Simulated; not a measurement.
# CH₃ClOZn: trial inputs and their diagnosis

4 inputs were typed for CH₃ClOZn. Each is run as it stands; the log then has to tell whether the result can be used.

Program: an electronic-structure code, Gaussian basis. Level of theory: the settings change from run to run. These are calculated values, not measurements.

## (1) The molecule

The structure was relaxed beforehand with PBE0-D4 in a triple-zeta def2 set.

7 atoms, charge 0, spin multiplicity 1.

Atoms are counted from 1 here; the program's logs count them from 0.

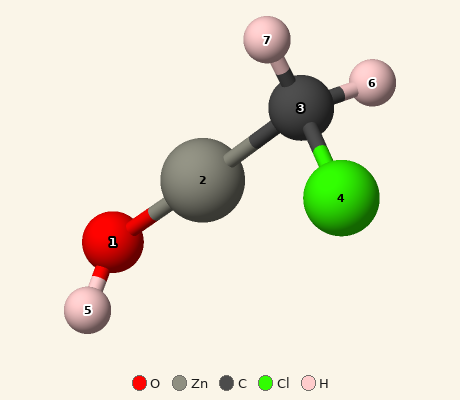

The structure; oxygen red, zinc grey, carbon dark grey, chlorine green, hydrogen pink; atoms are numbered from 1 in the order of the file.

Geometry (Å):

```mol
CH3ClOZn
  3D, bonds by distance, orders not assigned

  7  6  0  0  0  0  0  0  0  0999 V2000
   -0.9532    2.1412   -0.9253 O   0  0
   -0.1849    0.6991   -0.2374 Zn  0  0
    0.7247   -0.8275    0.5212 C   0  0
   -0.2945   -2.2797    0.2310 Cl  0  0
   -1.8498    2.0396   -1.2479 H   0  0
    1.6917   -1.0225    0.0601 H   0  0
    0.8659   -0.7502    1.5983 H   0  0
  1  2  8  0
  2  3  8  0
  3  4  8  0
  1  5  8  0
  3  6  8  0
  3  7  8  0
M  END
```

## (2) Try 1

Input file in.yaml:

```yaml
crystal:
  periodic: [false, false, false]
  atoms:
    - {symbol: O, position_ang: [-0.953177, 2.141247, -0.925310]}
    - {symbol: Zn, position_ang: [-0.184904, 0.699131, -0.237437]}
    - {symbol: C, position_ang: [0.724720, -0.827527, 0.521235]}
    - {symbol: Cl, position_ang: [-0.294550, -2.279722, 0.231017]}
    - {symbol: H, position_ang: [-1.849766, 2.039583, -1.247865]}
    - {symbol: H, position_ang: [1.691744, -1.022463, 0.060075]}
    - {symbol: H, position_ang: [0.865943, -0.750249, 1.598296]}
basis:
  gaussian: {orbitals: 6-31G, fitting: {mean_field: cc-pVTZ-jkfit}}
hamiltonian: {xc: {name: revPBE0}, dispersion: d4}
output: {forces: true}
```

Command:

```sh
dft run in.yaml --threads 2 --pin off --events-out ev --progress --plain --max-ram 4352MiB
```

Log:

```text
Functional definition: revPBE0
  name "revPBE0"
  cite "Zhang & Yang, Phys. Rev. Lett. 80, 890 (1998) doi:10.1103/PhysRevLett.80.890"
  cite "Adamo & Barone, J. Chem. Phys. 110, 6158 (1999) doi:10.1063/1.478522"
  cite "Perdew, Burke & Ernzerhof, Phys. Rev. Lett. 77, 3865 (1996) doi:10.1103/PhysRevLett.77.3865"
  parameter a = 0.25
  parameter kappa = 1.245
  parameter beta = 0.06672455060314922
  exchange = (1 - a)*pbe_x(kappa = kappa, mu = beta*pi^2/3) + a*exact_x
  correlation = pbe_c(beta = beta)
Error: <dir> the basis set cc-pVTZ-JKFIT has no functions for Zn
```

Wall time 0.05 s (2 threads of Arm Neoverse V2, shared host).

**Diagnosis.** Refused before any calculation. The fitting set named has no entry for an element of this molecule. Cure: leave the fitting key out, or name a set that covers all elements and suits the basis.

## (3) Try 2

Input file in.yaml:

```yaml
crystal:
  periodic: [false, false, false]
  atoms:
    - {symbol: O, position_ang: [-0.862365, 2.136857, -0.852889]}
    - {symbol: Zn, position_ang: [-0.034136, 0.680115, -0.275041]}
    - {symbol: C, position_ang: [0.766217, -0.863342, 0.438362]}
    - {symbol: Cl, position_ang: [-0.273666, -2.250986, 0.124709]}
    - {symbol: H, position_ang: [-1.734137, 1.953725, -1.386666]}
    - {symbol: H, position_ang: [1.592189, -0.923595, 0.042282]}
    - {symbol: H, position_ang: [1.021508, -0.679177, 1.626589]}
basis:
  gaussian: {orbitals: def2-TZVP, fitting: {mean_field: cc-pVTZ-jkfit}}
hamiltonian: {xc: {name: B97}}
```

Launched as before.

Log:

```text
Functional definition: B97
  name "B97"
  cite "Becke, J. Chem. Phys. 107, 8554 (1997) doi:10.1063/1.475007"
  parameter cx = 0.1943
  parameter cx0 = 0.8094
  parameter cx1 = 0.5073
  parameter cx2 = 0.7481
  parameter css0 = 0.1737
  parameter css1 = 2.3487
  parameter css2 = -2.4868
  parameter cos0 = 0.9454
  parameter cos1 = 0.7471
  parameter cos2 = -4.5961
  exchange = spin_sum(e_x_unif_s*poly(b97_u_x, cx0, cx1, cx2)) + cx*exact_x
  correlation = spin_sum(e_c_pw_same_spin*poly(b97_u_same, css0, css1, css2))
      + integral(e_c_pw_opposite_spin*poly(b97_u_opposite, cos0, cos1, cos2))
Error: <dir> the basis set cc-pVTZ-JKFIT has no functions for Zn
```

Run time: 0.1 s. Hardware: 2 threads of Arm Neoverse V2, shared host.

**Diagnosis.** The program refused the input. The fitting set named has no entry for an element of this molecule. Cure: leave the fitting key out, or name a set that covers all elements and suits the basis. Its coordinates are also moved off the relaxed structure.

## (4) Try 3

Input file in.yaml:

```yaml
crystal:
  periodic: [false, false, false]
  atoms:
    - {symbol: O, position_ang: [-1.603148, 4.070972, -1.864769]}
    - {symbol: Zn, position_ang: [-0.366708, 1.319598, -0.391244]}
    - {symbol: C, position_ang: [1.321665, -1.691786, 1.133739]}
    - {symbol: Cl, position_ang: [-0.486785, -4.038316, 0.382967]}
    - {symbol: H, position_ang: [-3.444613, 4.076242, -1.911272]}
    - {symbol: H, position_ang: [3.386806, -1.745426, 0.033102]}
    - {symbol: H, position_ang: [1.634005, -1.462640, 2.802349]}
basis:
  gaussian: {orbitals: aug-cc-pVDZ}
magnetization: {spin_polarized: true, initial_magnetization: 0}
hamiltonian: {xc: {name: RPBE}, dispersion: d4}
output: {forces: true}
```

Same command.

Log:

```text
Functional definition: RPBE
  name "RPBE"
  cite "Hammer, Hansen & Nørskov, Phys. Rev. B 59, 7413 (1999) doi:10.1103/PhysRevB.59.7413"
  cite "Perdew, Burke & Ernzerhof, Phys. Rev. Lett. 77, 3865 (1996) doi:10.1103/PhysRevLett.77.3865"
  parameter kappa = 0.804
  parameter beta = 0.06672455060314922
  exchange = rpbe_x(kappa = kappa, mu = beta*pi^2/3)
  correlation = pbe_c(beta = beta)
1523 factors; their error is unknown
mean field evaluation 1: about -64028.0809 eV, gradient 6.8e1 eV
mean field evaluation 2: about -63448.1734 eV, gradient 1.9e2 eV
mean field evaluation 4: about -63623.4432 eV, gradient 1.4e2 eV
mean field evaluation 8: about -64056.4349 eV, gradient 4.2e0 eV
mean field evaluation 16: about -64056.8255 eV, gradient 3.1e-3 eV
mean field evaluation 32: about -64057.8279 eV, gradient 5.4e-5 eV
mean field evaluation 64: about -64057.8205 eV, gradient 9.1e-2 eV
mean field evaluation 96: about -64056.6242 eV, gradient 6.3e0 eV
mean field evaluation 128: about -64057.7268 eV, gradient 3.8e0 eV
mean field evaluation 160: about -64056.0277 eV, gradient 6.0e0 eV
mean field evaluation 192: about -64055.5992 eV, gradient 9.9e0 eV
mean field -64057.82785452 eV, -2354.0817536985 hartree, gradient 4.6e-8 eV, S^2 1.691325; 12 other end points of the search recorded, 0 dependent functions left out
the calculation of the forces begins
reference -64057.82795920 eV, -2354.0817575452 hartree; 32, 32 occupied and 127, 127 virtual orbitals, 1523 factors
Total energy: -64058.09458698 eV, -2354.0915559357 hartree
Atom 0 at    -1.603148     4.070972    -1.864769 Å, force    -2.638575    -0.258161     0.075737 eV/Å
Atom 1 at    -0.366708     1.319598    -0.391244 Å, force     0.005094    -0.005912    -0.004523 eV/Å
Atom 2 at     1.321665    -1.691786     1.133739 Å, force     0.730222    -0.067465     2.348817 eV/Å
Atom 3 at    -0.486785    -4.038316     0.382967 Å, force     0.715767     0.939417     0.392811 eV/Å
Atom 4 at    -3.444613     4.076242    -1.911272 Å, force     2.773320    -0.022269     0.076032 eV/Å
Atom 5 at     3.386806    -1.745426     0.033102 Å, force    -0.882821     0.013552     0.518845 eV/Å
Atom 6 at     1.634005    -1.462640     2.802349 Å, force    -0.703008    -0.599162    -3.407720 eV/Å
Dipole moment:     0.065861     0.902678     0.056985 e Å
```

Run time: 65 s. Hardware: 2 threads of Arm Neoverse V2, shared host; peak memory 0.5 GiB.

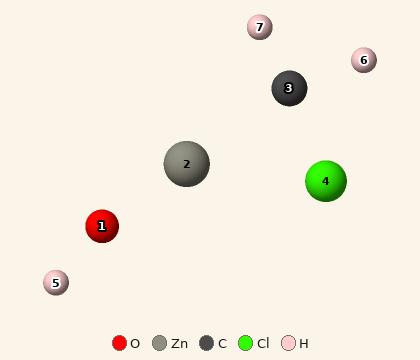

The geometry of this input.

Diagnosis: The run converged, but a converged run isn't a right one. The coordinates are in bohr but typed as ångström. The shortest distance is 1.71 Å (C3–H7), against 0.96 Å in the relaxed molecule. Its energy is no property of the relaxed molecule. Cure: take the coordinates from the file in ångström.

## (5) Try 4

Input file in.yaml:

```yaml
crystal:
  periodic: [false, false, false]
  atoms:
    - {symbol: O, position_ang: [-0.184904, 0.999131, 0.062563]}
    - {symbol: Zn, position_ang: [-0.184904, 0.699131, -0.237437]}
    - {symbol: C, position_ang: [0.724720, -0.827527, 0.521235]}
    - {symbol: Cl, position_ang: [-0.294550, -2.279722, 0.231017]}
    - {symbol: H, position_ang: [-1.849766, 2.039583, -1.247865]}
    - {symbol: H, position_ang: [1.691744, -1.022463, 0.060075]}
    - {symbol: H, position_ang: [0.865943, -0.750249, 1.598296]}
basis:
  gaussian: {orbitals: def2-SVPD}
magnetization: {spin_polarized: true, initial_magnetization: 2}
hamiltonian: {xc: {name: wB97X-V}}
output: {forces: true}
```

Same command.

Log:

```text
Functional definition: wB97X-V
  name "wB97X-V"
  cite "Mardirossian & Head-Gordon, Phys. Chem. Chem. Phys. 16, 9904 (2014) doi:10.1039/C3CP54374A"
  cite "Becke, J. Chem. Phys. 107, 8554 (1997) doi:10.1063/1.475007"
  cite "Vydrov & Van Voorhis, J. Chem. Phys. 133, 244103 (2010) doi:10.1063/1.3521275"
  parameter omega = 0.3/bohr
  parameter cx = 0.167
  parameter cx1 = 0.603
  parameter cx2 = 1.194
  parameter css0 = 0.556
  parameter css1 = -0.257
  parameter cos0 = 1.219
  parameter cos1 = -1.850
  parameter b = 6.0
  parameter c = 0.01
  exchange = spin_sum(e_x_unif_sr(omega)*poly(b97_u_x, 1 - cx, cx1, cx2)) + cx*exact_x_sr(omega) + exact_x_lr(omega)
  correlation = spin_sum(e_c_pw_same_spin*poly(b97_u_same, css0, css1))
      + integral(e_c_pw_opposite_spin*poly(b97_u_opposite, cos0, cos1)) + vv10(b, c)
1232 factors; integrals over basis functions are off by at most 1.3e-3 eV
355 factors; integrals over basis functions are off by at most 2.3e-5 eV
mean field evaluation 1: about -63175.1595 eV, gradient 4.2e1 eV
mean field evaluation 2: about -63181.3920 eV, gradient 3.4e1 eV
mean field evaluation 4: about -63185.9490 eV, gradient 2.3e0 eV
mean field evaluation 8: about -63186.5576 eV, gradient 3.7e-1 eV
mean field evaluation 16: about -63186.5660 eV, gradient 6.1e-3 eV
mean field -63186.56599955 eV, -2322.0634710906 hartree, gradient 9.6e-6 eV, S^2 2.007724; 2 other end points of the search recorded, 0 dependent functions left out
the calculation of the forces begins
reference -63186.56599771 eV, -2322.0634710232 hartree; 33, 31 occupied and 95, 97 virtual orbitals, 1232 factors
Total energy: -63186.56599771 eV, -2322.0634710232 hartree
Atom 0 at    -0.184904     0.999131     0.062563 Å, force    -1.440949  4410.978130  4406.975795 eV/Å
Atom 1 at    -0.184904     0.699131    -0.237437 Å, force    -0.360318 -4406.681235 -4408.191502 eV/Å
Atom 2 at     0.724720    -0.827527     0.521235 Å, force     1.839408    -4.613280     1.379617 eV/Å
Atom 3 at    -0.294550    -2.279722     0.231017 Å, force    -0.068764    -0.440047    -0.039989 eV/Å
Atom 4 at    -1.849766     2.039583    -1.247865 Å, force    -0.240759     0.223320    -0.080926 eV/Å
Atom 5 at     1.691744    -1.022463     0.060075 Å, force     0.401392     0.119604    -0.355811 eV/Å
Atom 6 at     0.865943    -0.750249     1.598296 Å, force    -0.130010     0.413508     0.312817 eV/Å
Dipole moment:     0.324149     0.371223     0.270839 e Å
```

Run time: 23 s. Hardware: 2 threads of Arm Neoverse V2, shared host; peak memory 0.62 GiB.

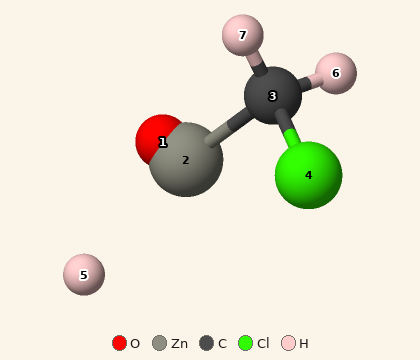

The geometry of this input.

What is wrong: It ended without an error, which proves nothing about the input. One atom was put on top of another. The shortest distance is 0.42 Å (O1–Zn2), against 0.96 Å in the relaxed molecule. It also asks for charge 0 and multiplicity 3, another species or state than the molecule above. Its energy is no property of the relaxed molecule. Cure: restore the atom's position, and set charge and spin to those of the species named.

## (6) How the tries ended

```csv
try,level,ended,cause,time
1,revPBE0/6-31G,refused,the fitting set named has no entry for an element of this molecule,0.05 s
2,B97/def2-TZVP,refused,the fitting set named has no entry for an element of this molecule,0.1 s
3,RPBE/aug-cc-pVDZ,converged,the coordinates are in bohr but typed as ångström,65 s
4,wB97X-V/def2-SVPD,converged,one atom was put on top of another,23 s
```

2 refused, 2 converged. A refusal costs next to no computing time. The dangerous case is the input that converges on a wrong geometry, charge, spin, basis or grid: often only a look at the input shows it.
